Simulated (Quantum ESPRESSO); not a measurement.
# Phonon dispersion of SrCl₂

SrCl₂ in the cubic space group Fm3̄m, a = 7.039 Å. The plot shows phonons computed with PBE in Quantum ESPRESSO by linear response on a 2 × 2 × 2 mesh of wavevectors, at the computed lattice constants. The density of states is smoothed a little.

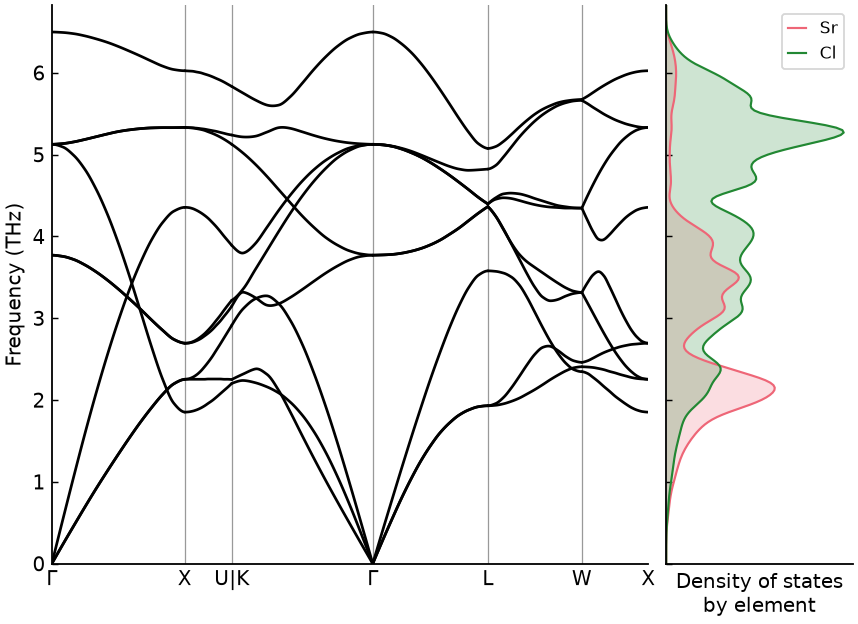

Nine branches are drawn, three for each of the three atoms of the primitive cell. The top of the dispersion is 6.50 THz, reached at Γ. In the lowest 30 % of the frequency range Sr has 69 % of the density of states, in the highest quarter Cl has 93 %. The slopes of the acoustic branches next to Γ give speeds of sound towards X of 2.0 km/s for the two transverse waves and 4.6 km/s for the longitudinal one. Along Γ–L, for example, the two lowest branches coincide: they are the transverse acoustic pair, which reaches 1.93 THz at L. At 300 K the thermal energy kT corresponds to 6.25 THz; the harmonic heat capacity then reaches 97 % of the classical 3R per mole of atoms.

Wall times in the study that this comes from, which may hold more runs than are used here (PBE, SrCl2, 3 atoms, k-mesh 6×6×6, cutoff 40 Ry), on shared hosts:

| program | run | q-mesh | hardware | wall time |
| --- | --- | --- | --- | --- |
| Quantum ESPRESSO's pw.x | SCF | – | 4 MPI ranks of Arm Neoverse V1 | 8 s |
| Quantum ESPRESSO's ph.x | phonons by linear response | 2×2×2 | 4 MPI ranks of Arm Neoverse V1 | 10 min |
| Quantum ESPRESSO's matdyn.x | phonon dispersion | 2×2×2 | 1 thread of Arm Neoverse V1 | 0.6 s |

Each time is that of one step. Some steps read the files of earlier runs, which need not all be listed here.

[This study's Quantum ESPRESSO runs used version 7.5.]
